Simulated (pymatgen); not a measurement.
# Which substance is it?

The powder pattern below belongs to one of these crystals of the rock salt type: KI (a = 7.07 Å), CaO (a = 4.81 Å), TiN (a = 4.24 Å) or LiF (a = 4.03 Å). It was simulated for Cu Kα₁ radiation (1.5406 Å). Which one?

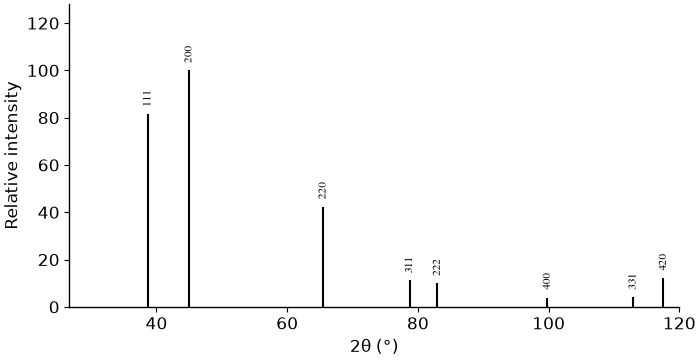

**Answer.** (220) stands at 2θ = 65.49°, so d = 1.5406 / (2 sin 32.745°) = 1.424 Å and a = d√8 = 4.03 Å. That is LiF.

Run time: 2.6 s on 1 thread of Arm Neoverse N1, shared host (pymatgen, X-ray powder pattern, LiF).
